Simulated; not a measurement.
# A series of single points on Bi2Te3

System: Bi2Te3 (5 atoms in the cell).
Method: Kohn-Sham DFT of a periodic cell, rPW86-PBE, built-in PAW, no spin polarisation.

The 5 runs differ only in the geometry, by an even scaling of the cell at fixed fractional positions. The structure derives from an entry of the Crystallography Open Database.

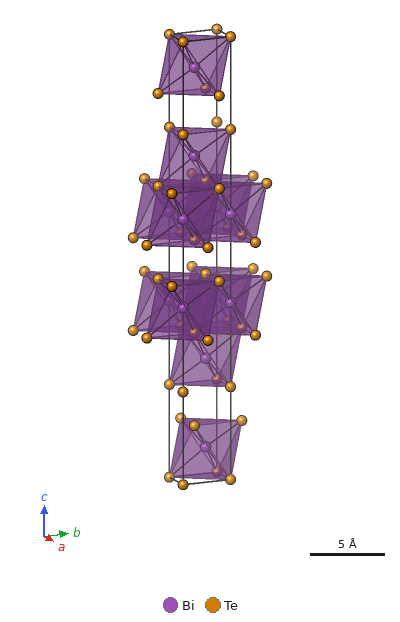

Figure 1. The structure of run 3 (polyhedral view of the cell 3 times as large as that of the calculation, set on its symmetry axes, seen slightly off an axis; polyhedra are completed across the faces of the cell).

### Input of run 3
```yaml
crystal:
  lattice:
    - [2.1782814357, 1.2576313732, 10.0974386602]
    - [-2.1782814357, 1.2576313732, 10.0974386602]
    - [0.0, -2.5152627466, 10.0974386602]
  atoms:
    - { symbol: Bi, position: [0.6, 0.6, 0.6] }
    - { symbol: Bi, position: [0.4, 0.4, 0.4] }
    - { symbol: Te, position: [0.7905, 0.7905, 0.7905] }
    - { symbol: Te, position: [0.2095, 0.2095, 0.2095] }
    - { symbol: Te, position: [0.0, 0.0, 0.0] }
hamiltonian:
  xc: { exchange: rpw86, correlation: pbe }
  pseudopotentials: { kind: paw }
kpoints:
  mp_grid: { grid: [7, 7, 7] }
scf:
  occupations: { method: fermi_dirac, width: 0.05 }
output:
  forces: true
  stress: true
  eigenvalues: true
```

Command:
```bash
dft run input.yaml --threads 2 --pin off --max-ram 5120MiB --backend cpu --events-out ev --progress --plain --runs-dir out
```

Run 4 differs from it as follows:
```diff
-    - [2.1782814357, 1.2576313732, 10.0974386602]
-    - [-2.1782814357, 1.2576313732, 10.0974386602]
-    - [0.0, -2.5152627466, 10.0974386602]
+    - [2.2075236021, 1.2745143459, 10.2329909245]
+    - [-2.2075236021, 1.2745143459, 10.2329909245]
+    - [0.0, -2.5490286918, 10.2329909245]
```

### Results, with one run withheld

| run | volume per atom (Å³) | free energy per atom, from the lowest run given (meV) | pressure (GPa) | gap on the mesh (eV) |
| --- | --- | --- | --- | --- |
| 1 | 31.839 | 123.84 | 9.52 | 0.25 |
| 2 | 32.517 | 87.11 | 7.88 | 0.26 |
| 3 | 33.194 | 56.97 | 6.40 | 0.27 |
| 4 | 34.549 | ? | ? | ? |
| 5 | 35.226 | 0.00 | 2.77 | 0.29 |

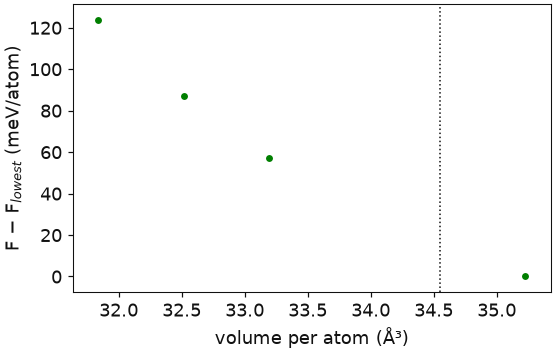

Figure 2. Free energy per atom of the runs given; the dotted line marks run 4.

Fit the runs given and predict run 4.

A quadratic polynomial in V^(−2/3) (the Birch–Murnaghan form), fitted to the 4 runs given, misses them by under 0.01 meV per atom. With x = V^(−2/3) − 0.09690 Å⁻², it reads F = 58.645 + 20812 x + 1.4433e+06 x² (meV per atom). At run 4 it gives 13.90 meV per atom, and the run itself gives 13.96. The slope of the fit gives a pressure −dF/dV of 3.85 GPa there, and the run prints 3.86 GPa. The fit has no minimum inside this range. The gap on the mesh goes, without turning, from 0.25 eV in run 1 to 0.29 eV in run 5; run 4 has 0.29 eV. These are gaps of this functional on this mesh, which can miss the band edges; they aren't the measured gap.

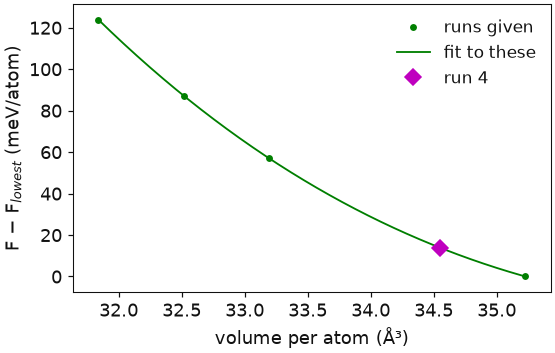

Figure 3. The fit and the withheld run.

### Output, shortened to warnings, some set-up lines, iterations and results (run 4)
```
Basis set: ecut = 420 eV, 3377 PW (Γ), FFT grids on a1−a3, a2−a3, a3, exchange–correlation on 60×60×144 points (8 copies of the dense FFT grid, shifted against one another)
Symmetry: 12 space group operations
k-points: 44 of 343
Initial density: superposition of atomic densities (neutral atoms: chi_scale 0, normalization atom), corrected by the library's trained network
[...]
SCF iter   1: F=—  HF=-46059.859589 eV  |F-HF|=—  |Δ(HF+E_count)|=         —  Δρ=3.74e-3  dr2=2.34e-2  ethr=1.77e-3  ⟨swp⟩=9.5  Hψ=9244  notcnv=0  defer=2
SCF iter   2: F=—  HF=-46059.850248 eV  |F-HF|=—  |Δ(HF+E_count)|=   9.34e-3  Δρ=1.79e-3  dr2=5.29e-3  ethr=3.00e-5  ⟨swp⟩=2.0  Hψ=3478  notcnv=0  defer=25
SCF iter   3: F=—  HF=-46059.849021 eV  |F-HF|=—  |Δ(HF+E_count)|=   1.23e-3  Δρ=6.56e-4  dr2=2.53e-3  ethr=6.79e-6  ⟨swp⟩=2.3  Hψ=3339  notcnv=0  defer=25
SCF iter   4: F=—  HF=-46059.848728 eV  |F-HF|=—  |Δ(HF+E_count)|=   2.93e-4  Δρ=2.19e-4  dr2=1.62e-4  ethr=3.24e-6  ⟨swp⟩=1.6  Hψ=2058  notcnv=0  defer=25
SCF iter   5: F=—  HF=-46059.848719 eV  |F-HF|=—  |Δ(HF+E_count)|=   9.16e-6  Δρ=6.82e-5  dr2=1.34e-5  ethr=2.07e-7  ⟨swp⟩=2.5  Hψ=3226  notcnv=0  defer=25
SCF iter   6: F=—  HF=-46059.848763 eV  |F-HF|=—  |Δ(HF+E_count)|=   4.47e-5  Δρ=2.18e-5  dr2=1.03e-6  ethr=1.72e-8  ⟨swp⟩=2.0  Hψ=3666  notcnv=0  defer=25
SCF iter   7: F=-46059.848764 eV  HF=-46059.848764 eV  |F-HF|=4.58e-8  |Δ(HF+E_count)|=   6.14e-7  Δρ=5.52e-6  dr2=9.22e-8  ethr=1.28e-10  ⟨swp⟩=9.8  Hψ=11449  notcnv=0
SCF 1 converged in 7 iterations: F = -46059.848764 eV  dr2 = 9.22e-8
SCF converged after 7 iterations
Free energy (F): -46059.848764 eV
Harris-Foulkes:  -46059.848764 eV  (|F-HF|=4.58e-8)
Internal energy: -46059.848595 eV  (E = F + TS)
E sigma→0 (E₀):  -46059.848680 eV
Entropy (-TS):   -0.000169 eV (-0.034 meV/atom)
Fermi energy:    9.292666 eV
--- Per-component energies (eV) ---
  E_band       = -999.610924
  E_kinetic    = 1147.182088
  E_local      = -6920.267714  (includes V_loc(G=0)·N_el)
  E_nonlocal   = 163.271262
  E_hartree    = 3455.490654
  E_xc         = -683.886902
  E_vxc        = -602.456042  (∫ρ·V_xc dr)
  E_paw        = -35629.554265  (= ΣΔE_a)
  E_vpaw       = -1698.310238  (= ΣTr[D̂ρ^β])
  E_aug_tail   = -0.001566  (compensation charges beyond the density's cutoff)
  E_ewald      = -7591.745745
  E_core_change = -0.336408  (= ΣΔE_core)
  E_smearing   = -0.000169  (= −TS)
  E_closure    = -0.000000  (closes the sum)
  Σ components = -46059.848764   (vs F -46059.848764, Δ=0.00e0)
--- Forces (eV/Å), atoms counted from 1 ---
  atom   1  Bi    -0.00000000     0.00000000    -0.07327737
  atom   2  Bi     0.00000000    -0.00000000     0.07327737
  atom   3  Te    -0.00000000     0.00000000     0.00907893
  atom   4  Te     0.00000000     0.00000000    -0.00907893
  atom   5  Te    -0.00000000     0.00000000     0.00000000
  max |Σ_I F_I| component: 3.47e-18 eV/Å
--- Stress (GPa, compression-positive) ---
        3.972484       0.000000      -0.000000
        0.000000       3.972484      -0.000000
       -0.000000      -0.000000       3.627139
  P = ⅓ Tr σ = 3.8574 GPa (38.574 kbar)
```

Notes: Points of doubt noted for this run: forces on files of another functional. Spin–orbit coupling is left out, which matters for Bi.

Cost: 5 timed runs behind this (rPW86-PBE single point; inputs of 5 atoms) needed 18 to 23 s of wall time each (median 20 s), on 2 threads of Intel Xeon at 2.5 GHz (Skylake/Cascade Lake). The hosts were shared with other jobs. The program was a development build.
